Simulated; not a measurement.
# C2H3N: one molecule under many settings

How do the results and run time of C2H3N respond when the settings are drawn wide?

Method: the settings change from run to run; program: unnamed code, Gaussian basis.

**1. The relaxed structure**

An earlier PBE0-D4 in a triple-zeta def2 set relaxation fixed the geometry.

SMILES `[C-]#[N+]C`, 6 atoms, charge 0, spin multiplicity 1.

Atoms are counted from 1 here; the program's logs count them from 0.

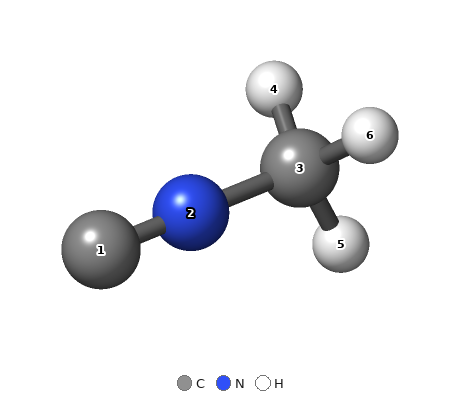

The structure; carbon grey, nitrogen blue, hydrogen white; atoms are numbered from 1 in the order of the file.

**2. PBE-QIDH/cc-pVTZ**

This run has atoms shaken by 0.08 Å, density fitting with cc-pVTZ-jkfit.

in.yaml

```yaml
crystal:
  periodic: [false, false, false]
  atoms:
    - {symbol: C, position_ang: [0.724298, -1.762132, 0.973259]}
    - {symbol: N, position_ang: [0.397648, -0.679017, 0.515228]}
    - {symbol: C, position_ang: [-0.044153, 0.427067, -0.171878]}
    - {symbol: H, position_ang: [-1.068195, 0.057976, -0.723193]}
    - {symbol: H, position_ang: [0.567930, 0.781780, -0.923702]}
    - {symbol: H, position_ang: [-0.231509, 1.180641, 0.613180]}
basis:
  gaussian: {orbitals: cc-pVTZ, fitting: {mean_field: cc-pVTZ-jkfit}}
hamiltonian: {xc: {name: PBE-QIDH}}
output: {forces: true}
```

Started as:

```
> dft run in.yaml --threads 4 --pin off --events-out ev --progress --plain --max-ram 10444MiB
```

What it wrote, cut to the lines that bear on the results:

```text
Functional definition: PBE-QIDH
  name "PBE-QIDH"
  cite "Brémond, Sancho-García, Pérez-Jiménez & Adamo, J. Chem. Phys. 141, 031101 (2014) doi:10.1063/1.4890314"
  cite "Perdew, Burke & Ernzerhof, Phys. Rev. Lett. 77, 3865 (1996) doi:10.1103/PhysRevLett.77.3865"
[...]
327 factors; integrals over basis functions are off by at most 7.0e-1 eV
[...]
mean field -3601.76152570 eV, -132.3622947080 hartree, gradient 6.4e-6 eV, S^2 0.000000; 0 other end points of the search recorded, 0 dependent functions left out
3 core orbitals not correlated: weight in the atoms' cores, before any rotation towards them, 1.000 or more for the frozen orbitals, at most 0.000 for the correlated occupied ones
reference -3601.76153471 eV, -132.3622950389 hartree; 8, 8 occupied and 121, 121 virtual orbitals, 327 factors
second order -15.87619623 eV of doubles, -0.00000000 eV of singles
[...]
Total energy: -3607.05360012 eV, -132.5567748556 hartree
Atom 0 at     0.724298    -1.762132     0.973259 Å, force    -1.301346     4.549232    -1.743334 eV/Å
Atom 1 at     0.397648    -0.679017     0.515228 Å, force     2.397290    -5.980582     1.960530 eV/Å
Atom 2 at    -0.044153     0.427067    -0.171878 Å, force    -4.831170    -0.562931     0.497824 eV/Å
Atom 3 at    -1.068195     0.057976    -0.723193 Å, force     2.369612     1.438794     1.495419 eV/Å
Atom 4 at     0.567930     0.781780    -0.923702 Å, force     1.632837     0.530795    -1.245980 eV/Å
Atom 5 at    -0.231509     1.180641     0.613180 Å, force    -0.267223     0.024692    -0.964458 eV/Å
Dipole moment:    -0.222196     0.624341    -0.351431 e Å
```

Wall time 1.5 s (4 threads of Intel Xeon Platinum 8488C, shared host).

Largest force 6.735 eV/Å, dipole 3.60 D.

**3. BCCD(T)/def2-TZVPP**

Set apart from the defaults: charge +1, multiplicity 2, coordinates scaled by 1.12, 1 DIIS vectors.

in.yaml

```yaml
crystal:
  periodic: [false, false, false]
  atoms:
    - {symbol: C, position_ang: [0.896137, -1.929619, 0.990137]}
    - {symbol: N, position_ang: [0.397052, -0.858068, 0.439994]}
    - {symbol: C, position_ang: [-0.204547, 0.440556, -0.226049]}
    - {symbol: H, position_ang: [-1.266639, 0.175469, -0.768565]}
    - {symbol: H, position_ang: [0.572394, 0.876775, -1.061937]}
    - {symbol: H, position_ang: [-0.394409, 1.294887, 0.626420]}
basis:
  gaussian: {orbitals: def2-TZVPP}
total_charge: 1
magnetization: {spin_polarized: true, initial_magnetization: 1}
hamiltonian: {xc: {name: HF}}
correlation: {method: bccd_t, diis_vectors: 1}
```

Launched as before.

What it wrote, cut to the lines that bear on the results:

```text
Functional definition: HF
  name "HF"
  cite "Fock, Z. Phys. 61, 126 (1930) doi:10.1007/BF01340294"
  parent pbe
[...]
820 factors; integrals over basis functions are off by at most 7.3e-4 eV
[...]
mean field -3578.39491244 eV, -131.5035875091 hartree, gradient 2.4e-6 eV, S^2 1.765939; 12 other end points of the search recorded, 0 dependent functions left out
determinant -3578.39491244 eV, -131.5035875091 hartree, with singles and doubles -3591.29863327 eV, -131.9777905032 hartree
determinant -3578.02059596 eV, -131.4898316321 hartree, with singles and doubles -3591.30334150 eV, -131.9779635273 hartree
determinant -3578.02049943 eV, -131.4898280847 hartree, with singles and doubles -3591.30310707 eV, -131.9779549122 hartree
determinant -3578.02007402 eV, -131.4898124509 hartree, with singles and doubles -3591.30246347 eV, -131.9779312604 hartree
[...]
determinant -3578.01958079 eV, -131.4897943251 hartree, with singles and doubles -3591.17123067 eV, -131.9731085437 hartree
determinant -3577.98493174 eV, -131.4885209960 hartree, with singles and doubles -3591.17294721 eV, -131.9731716256 hartree
determinant -3577.98491923 eV, -131.4885205364 hartree, with singles and doubles -3591.17292046 eV, -131.9731706426 hartree
3 core orbitals not correlated: weight in the atoms' cores, before any rotation towards them, 1.000 or more for the frozen orbitals, at most 0.000 for the correlated occupied ones
reference -3578.39491244 eV, -131.5035875091 hartree; 8, 7 occupied and 124, 125 virtual orbitals, 820 factors
second order -10.92923724 eV of doubles, -0.00000000 eV of singles
cycle   1  -12.78949783 eV  change    1.3e-1 eV  update   7.8e-2
[...]
cycle  48  -12.86996335 eV  change   -8.9e-8 eV  update   9.4e-6
perturbative correction -0.87562705 eV, -0.0321787007 hartree
Total energy: -3592.14050284 eV, -132.0087286392 hartree
```

It took 3.5 min on 4 threads of Intel Xeon Platinum 8488C, shared host; peak memory 2.1 GiB.

⟨S²⟩ 1.766. The spin excess of 1.02 shows a contaminated determinant.

**4. revPBE/def2-SVPD**

This run has charge +1, multiplicity 2, density fitting with def2-universal-jkfit.

in.yaml

```yaml
crystal:
  periodic: [false, false, false]
  atoms:
    - {symbol: C, position_ang: [0.800122, -1.722874, 0.884051]}
    - {symbol: N, position_ang: [0.354511, -0.766132, 0.392852]}
    - {symbol: C, position_ang: [-0.182631, 0.393353, -0.201830]}
    - {symbol: H, position_ang: [-1.130928, 0.156669, -0.686219]}
    - {symbol: H, position_ang: [0.511067, 0.782835, -0.948158]}
    - {symbol: H, position_ang: [-0.352151, 1.156149, 0.559304]}
basis:
  gaussian: {orbitals: def2-SVPD, fitting: {mean_field: def2-universal-jkfit}}
total_charge: 1
magnetization: {spin_polarized: true, initial_magnetization: 1}
hamiltonian: {xc: {name: revPBE}}
output: {forces: true}
```

Launched as before.

What it wrote, cut to the lines that bear on the results:

```text
Functional definition: revPBE
  name "revPBE"
  cite "Zhang & Yang, Phys. Rev. Lett. 80, 890 (1998) doi:10.1103/PhysRevLett.80.890"
  cite "Perdew, Burke & Ernzerhof, Phys. Rev. Lett. 77, 3865 (1996) doi:10.1103/PhysRevLett.77.3865"
[...]
281 factors; integrals over basis functions are off by at most 2.4e-1 eV
[...]
mean field -3596.91297432 eV, -132.1841137312 hartree, gradient 1.1e-5 eV, S^2 0.780701; 4 other end points of the search recorded, 0 dependent functions left out
[...]
reference -3596.91301196 eV, -132.1841151142 hartree; 11, 10 occupied and 73, 74 virtual orbitals, 281 factors
Total energy: -3596.91301196 eV, -132.1841151142 hartree
Atom 0 at     0.800122    -1.722874     0.884051 Å, force    -0.262709     0.560214    -0.287995 eV/Å
Atom 1 at     0.354511    -0.766132     0.392852 Å, force     0.450904    -0.964698     0.495615 eV/Å
Atom 2 at    -0.182631     0.393353    -0.201830 Å, force    -0.168622     0.363150    -0.186307 eV/Å
Atom 3 at    -1.130928     0.156669    -0.686219 Å, force    -0.508570    -0.323878    -0.211076 eV/Å
Atom 4 at     0.511067     0.782835    -0.948158 Å, force     0.512805     0.066588    -0.373953 eV/Å
Atom 5 at    -0.352151     1.156149     0.559304 Å, force    -0.023808     0.298624     0.563717 eV/Å
Dipole moment:     0.059580    -0.128081     0.065743 e Å
```

Run time: 0.9 s. Hardware: 4 threads of Intel Xeon Platinum 8488C, shared host.

Largest force 1.175 eV/Å, ⟨S²⟩ 0.781.

**5. wB97X-V/def2-mTZVPP**

Set apart from the defaults: unrestricted orbitals, the search for lower states set to off.

in.yaml: that of step 4 with these lines changed.

```diff
@@ -10,6 +10,6 @@
 basis:
-  gaussian: {orbitals: def2-SVPD, fitting: {mean_field: def2-universal-jkfit}}
-total_charge: 1
-magnetization: {spin_polarized: true, initial_magnetization: 1}
-hamiltonian: {xc: {name: revPBE}}
+  gaussian: {orbitals: def2-mTZVPP}
+magnetization: {spin_polarized: true, initial_magnetization: 0}
+hamiltonian: {xc: {name: wB97X-V}}
+scf: {lower_state_search: off}
 output: {forces: true}
```

The command is unchanged.

What it wrote, cut to the lines that bear on the results:

```text
Functional definition: wB97X-V
  name "wB97X-V"
  cite "Mardirossian & Head-Gordon, Phys. Chem. Chem. Phys. 16, 9904 (2014) doi:10.1039/C3CP54374A"
  cite "Becke, J. Chem. Phys. 107, 8554 (1997) doi:10.1063/1.475007"
  cite "Vydrov & Van Voorhis, J. Chem. Phys. 133, 244103 (2010) doi:10.1063/1.3521275"
[...]
      + integral(e_c_pw_opposite_spin*poly(b97_u_opposite, cos0, cos1)) + vv10(b, c)
[...]
712 factors; integrals over basis functions are off by at most 7.1e-4 eV
163 factors; integrals over basis functions are off by at most 1.2e-5 eV
[...]
mean field -3611.45274445 eV, -132.7184404279 hartree, gradient 5.5e-6 eV, S^2 0.000000; 0 other end points of the search recorded, 0 dependent functions left out
[...]
reference -3611.45274304 eV, -132.7184403761 hartree; 11, 11 occupied and 66, 66 virtual orbitals, 712 factors
Total energy: -3611.45274304 eV, -132.7184403761 hartree
Atom 0 at     0.800122    -1.722874     0.884051 Å, force     0.043963    -0.098508     0.050191 eV/Å
Atom 1 at     0.354511    -0.766132     0.392852 Å, force     0.157444    -0.332970     0.171425 eV/Å
Atom 2 at    -0.182631     0.393353    -0.201830 Å, force    -0.195074     0.418040    -0.214643 eV/Å
Atom 3 at    -1.130928     0.156669    -0.686219 Å, force    -0.044627    -0.024099    -0.019611 eV/Å
Atom 4 at     0.511067     0.782835    -0.948158 Å, force     0.041830     0.008965    -0.033347 eV/Å
Atom 5 at    -0.352151     1.156149     0.559304 Å, force    -0.003536     0.028572     0.045984 eV/Å
Dipole moment:    -0.309543     0.666942    -0.342185 e Å
Checks for a lower state left out: stability, starts, cluster_reference, orbital_swaps, neighbouring_geometries, increment
```

It took 1.4 s on 4 threads of Intel Xeon Platinum 8488C, shared host.

Largest force 0.509 eV/Å, dipole 3.90 D, ⟨S²⟩ 0.000.

**6. HSE06/ANO-RCC-VTZP**

This run has charge +1, multiplicity 2, restricted open-shell orbitals, D4 dispersion, relativity set to none.

in.yaml: that of step 5 with these lines changed.

```diff
@@ -10,6 +10,5 @@
 basis:
-  gaussian: {orbitals: def2-mTZVPP}
-magnetization: {spin_polarized: true, initial_magnetization: 0}
-hamiltonian: {xc: {name: wB97X-V}}
-scf: {lower_state_search: off}
-output: {forces: true}
+  gaussian: {orbitals: ANO-RCC-VTZP}
+total_charge: 1
+magnetization: {spin_polarized: false, initial_magnetization: 1}
+hamiltonian: {xc: {name: HSE06}, dispersion: d4, pseudopotentials: {relativity: none}}
```

Same command.

What it wrote, cut to the lines that bear on the results:

```text
Functional definition: HSE06
  name "HSE06"
  cite "Heyd, Scuseria & Ernzerhof, J. Chem. Phys. 118, 8207 (2003) doi:10.1063/1.1564060"
  cite "Krukau, Vydrov, Izmaylov & Scuseria, J. Chem. Phys. 125, 224106 (2006) doi:10.1063/1.2404663"
  cite "Heyd & Scuseria, J. Chem. Phys. 120, 7274 (2004) doi:10.1063/1.1668634"
  cite "Ernzerhof & Perdew, J. Chem. Phys. 109, 3313 (1998) doi:10.1063/1.476928"
  cite "Perdew, Burke & Ernzerhof, Phys. Rev. Lett. 77, 3865 (1996) doi:10.1103/PhysRevLett.77.3865"
  parent pbe
[...]
  # The whole range is PBE's own exchange, as in plane waves. The composition of these papers is wPBEh.
[...]
848 factors; their error is unknown
70 factors; integrals over basis functions are off by at most 8.8e-7 eV
[...]
mean field -3596.77643069 eV, -132.1790958454 hartree, gradient 6.0e-6 eV, S^2 0.750000; 6 other end points of the search recorded, 0 dependent functions left out
reference -3596.77646585 eV, -132.1790971374 hartree; 11, 10 occupied and 121, 122 virtual orbitals, 848 factors
WARN: the results are in doubt because the basis set is contracted for relativity, which is off
Total energy: -3596.81617266 eV, -132.1805563358 hartree
In doubt: the basis set is contracted for relativity, which is off
```

Wall time 3.9 s (4 threads of Intel Xeon Platinum 8488C, shared host); peak memory 0.35 GiB.

**7. revPBE0/x2c-TZVPPall**

in.yaml: that of step 6 with these lines changed.

```diff
@@ -10,5 +10,3 @@
 basis:
-  gaussian: {orbitals: ANO-RCC-VTZP}
-total_charge: 1
-magnetization: {spin_polarized: false, initial_magnetization: 1}
-hamiltonian: {xc: {name: HSE06}, dispersion: d4, pseudopotentials: {relativity: none}}
+  gaussian: {orbitals: x2c-TZVPPall}
+hamiltonian: {xc: {name: revPBE0}}
```

The command is unchanged.

What it wrote, cut to the lines that bear on the results:

```text
Functional definition: revPBE0
  name "revPBE0"
  cite "Zhang & Yang, Phys. Rev. Lett. 80, 890 (1998) doi:10.1103/PhysRevLett.80.890"
  cite "Adamo & Barone, J. Chem. Phys. 110, 6158 (1999) doi:10.1063/1.478522"
  cite "Perdew, Burke & Ernzerhof, Phys. Rev. Lett. 77, 3865 (1996) doi:10.1103/PhysRevLett.77.3865"
[...]
692 factors; their error is unknown
[...]
mean field -3612.73907778 eV, -132.7657123059 hartree, gradient 2.5e-5 eV, S^2 0.000000; 0 other end points of the search recorded, 0 dependent functions left out
reference -3612.73910641 eV, -132.7657133579 hartree; 11, 11 occupied and 124, 124 virtual orbitals, 692 factors
Total energy: -3612.73910641 eV, -132.7657133579 hartree
Relativity: scalar
```

It took 0.65 s on 4 threads of Intel Xeon Platinum 8488C, shared host.

**8. BCCD(T)/6-31++G****

This run has multiplicity 3, correlated electrons set to outside_noble_gas.

in.yaml: that of step 7 with these lines changed.

```diff
@@ -10,3 +10,5 @@
 basis:
-  gaussian: {orbitals: x2c-TZVPPall}
-hamiltonian: {xc: {name: revPBE0}}
+  gaussian: {orbitals: "6-31++G**"}
+magnetization: {spin_polarized: true, initial_magnetization: 2}
+hamiltonian: {xc: {name: HF}}
+correlation: {method: bccd_t, electrons: outside_noble_gas}
```

Launched as before.

What it wrote, cut to the lines that bear on the results:

```text
Functional definition: HF
  name "HF"
  cite "Fock, Z. Phys. 61, 126 (1930) doi:10.1007/BF01340294"
  parent pbe
[...]
686 factors; integrals over basis functions are off by at most 6.9e-4 eV
[...]
mean field -3584.03011056 eV, -131.7106772202 hartree, gradient 3.4e-10 eV, S^2 2.131178; 19 other end points of the search recorded, 0 dependent functions left out
determinant -3584.03011056 eV, -131.7106772202 hartree, with singles and doubles -3595.22239008 eV, -132.1219859062 hartree
determinant -3584.03007116 eV, -131.7106757724 hartree, with singles and doubles -3595.22234988 eV, -132.1219844289 hartree
determinant -3584.02999183 eV, -131.7106728569 hartree, with singles and doubles -3595.22217111 eV, -132.1219778593 hartree
determinant -3583.11816325 eV, -131.6771637747 hartree, with singles and doubles -3594.05774186 eV, -132.0791858737 hartree
[...]
determinant -3584.03011056 eV, -131.7106772202 hartree, with singles and doubles -3595.23459022 eV, -132.1224342532 hartree
determinant -3584.03007116 eV, -131.7106757724 hartree, with singles and doubles -3595.23456318 eV, -132.1224332593 hartree
determinant -3584.02999183 eV, -131.7106728569 hartree, with singles and doubles -3595.23444242 eV, -132.1224288214 hartree
3 core orbitals not correlated: weight in the atoms' cores, before any rotation towards them, 1.000 or more for the frozen orbitals, at most 0.000 for the correlated occupied ones
reference -3584.03011056 eV, -131.7106772202 hartree; 9, 7 occupied and 63, 65 virtual orbitals, 686 factors
second order -10.25512847 eV of doubles, -0.00000000 eV of singles
cycle   1  -11.17276023 eV  change    3.2e-2 eV  update   1.4e-2
[...]
cycle  10  -11.17675025 eV  change   -3.2e-6 eV  update   1.3e-5
perturbative correction -0.40984154 eV, -0.0150613987 hartree
Total energy: -3595.61670234 eV, -132.1364766145 hartree
```

Wall time 22 s (4 threads of Intel Xeon Platinum 8488C, shared host); peak memory 0.5 GiB.

⟨S²⟩ 2.131. The spin excess of 0.13 shows a contaminated determinant.

**9. B2PLYP/STO-3G**

Options: the search for lower states set to light.

in.yaml: that of step 8 with these lines changed.

```diff
@@ -10,5 +10,4 @@
 basis:
-  gaussian: {orbitals: "6-31++G**"}
-magnetization: {spin_polarized: true, initial_magnetization: 2}
-hamiltonian: {xc: {name: HF}}
-correlation: {method: bccd_t, electrons: outside_noble_gas}
+  gaussian: {orbitals: STO-3G}
+hamiltonian: {xc: {name: B2PLYP}}
+scf: {lower_state_search: light}
```

The command is unchanged.

What it wrote, cut to the lines that bear on the results:

```text
Functional definition: B2PLYP
  name "B2PLYP"
  cite "Grimme, J. Chem. Phys. 124, 034108 (2006) doi:10.1063/1.2148954"
  cite "Becke, Phys. Rev. A 38, 3098 (1988) doi:10.1103/PhysRevA.38.3098"
  cite "Lee, Yang & Parr, Phys. Rev. B 37, 785 (1988) doi:10.1103/PhysRevB.37.785"
[...]
247 factors; integrals over basis functions are off by at most 2.3e-5 eV
[...]
mean field -3557.99317994 eV, -130.7538376683 hartree, gradient 9.3e-7 eV, S^2 0.000000; 0 other end points of the search recorded, 0 dependent functions left out
3 core orbitals not correlated: weight in the atoms' cores, before any rotation towards them, 1.000 or more for the frozen orbitals, at most 0.000 for the correlated occupied ones
reference -3557.99326467 eV, -130.7538407822 hartree; 8, 8 occupied and 7, 7 virtual orbitals, 247 factors
second order -6.30262821 eV of doubles, -0.00000000 eV of singles
Total energy: -3559.69497429 eV, -130.8163774572 hartree
```

Run time: 0.2 s. Hardware: 4 threads of Intel Xeon Platinum 8488C, shared host.

**10. CCSD(T)/def2-SVPD**

Options: unrestricted orbitals, a grid of angular degree 11, correlated electrons set to outside_noble_gas, high accuracy.

in.yaml: that of step 9 with these lines changed.

```diff
@@ -10,4 +10,6 @@
 basis:
-  gaussian: {orbitals: STO-3G}
-hamiltonian: {xc: {name: B2PLYP}}
-scf: {lower_state_search: light}
+  gaussian: {orbitals: def2-SVPD, final_grid: {core_spheres: 5, valence_spheres: 4, degree: 11}}
+magnetization: {spin_polarized: true, initial_magnetization: 0}
+hamiltonian: {xc: {name: HF}}
+correlation: {method: ccsd_t, electrons: outside_noble_gas}
+accuracy: high
```

Same command.

What it wrote, cut to the lines that bear on the results:

```text
Functional definition: HF
  name "HF"
  cite "Fock, Z. Phys. 61, 126 (1930) doi:10.1007/BF01340294"
  parent pbe
[...]
1713 factors; integrals over basis functions are off by at most 3.2e-9 eV
[...]
mean field -3586.45413145 eV, -131.7997583450 hartree, gradient 1.0e-8 eV, S^2 0.000000; 0 other end points of the search recorded, 0 dependent functions left out
3 core orbitals not correlated: weight in the atoms' cores, before any rotation towards them, 1.000 or more for the frozen orbitals, at most 0.000 for the correlated occupied ones
reference -3586.45413145 eV, -131.7997583450 hartree; 8, 8 occupied and 73, 73 virtual orbitals, 1713 factors
second order -11.68018273 eV of doubles, -0.00000000 eV of singles
cycle   1  -11.89893772 eV  change   -2.2e-1 eV  update   9.1e-2
[...]
cycle  20  -12.36858886 eV  change   6.5e-10 eV  update   1.4e-9
perturbative correction -0.49762319 eV, -0.0182873148 hartree
Total energy: -3599.32034350 eV, -132.2725829168 hartree
```

Wall time 7 s (4 threads of Intel Xeon Platinum 8488C, shared host); peak memory 0.91 GiB.

⟨S²⟩ 0.000, T1 0.014.

**11. The runs in one table**

```
               level  charge  multiplicity  geometry  functions  energy (eV)     time
    PBE-QIDH/cc-pVTZ       0             1    shaken        132    -3607.054    1.5 s
  BCCD(T)/def2-TZVPP       1             2    scaled        135    -3592.141  3.5 min
    revPBE/def2-SVPD       1             2   relaxed         84    -3596.913    0.9 s
 wB97X-V/def2-mTZVPP       0             1   relaxed         77    -3611.453    1.4 s
  HSE06/ANO-RCC-VTZP       1             2   relaxed        132    -3596.816    3.9 s
revPBE0/x2c-TZVPPall       0             1   relaxed        135    -3612.739   0.65 s
   BCCD(T)/6-31++G**       0             3   relaxed         75    -3595.617     22 s
       B2PLYP/STO-3G       0             1   relaxed         18    -3559.695    0.2 s
   CCSD(T)/def2-SVPD       0             1   relaxed         84    -3599.320      7 s
```

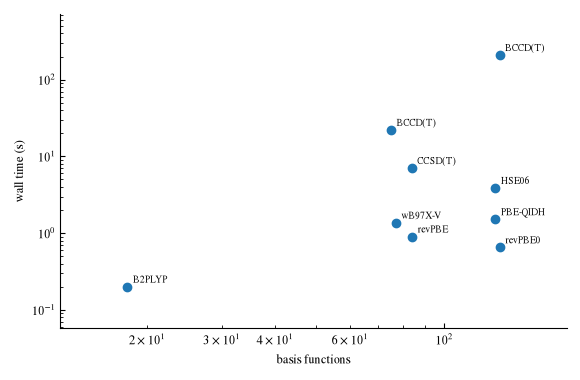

Wall time against the number of basis functions (shared host).

**12. Results**

| quantity | value |
| --- | --- |
| runs | 9 |
| quickest | B2PLYP/STO-3G, 0.2 s |
| slowest | BCCD(T)/def2-TZVPP, 3.5 min |
| spread of total energies, same state and geometry | 53.0 eV |

In words: BCCD(T)/def2-TZVPP took 1040 times as long as B2PLYP/STO-3G. The jobs differ in tasks and options as well as level. Total energies at one charge and spin differ by 53 eV between levels, so only differences within one level mean anything. At the PBE0-D4/def2-TZVP geometry and in the same state, runs without warnings or point charges leave forces up to 0.51 eV/Å (wB97X-V/def2-mTZVPP), against 6.7 eV/Å where the atoms were moved.
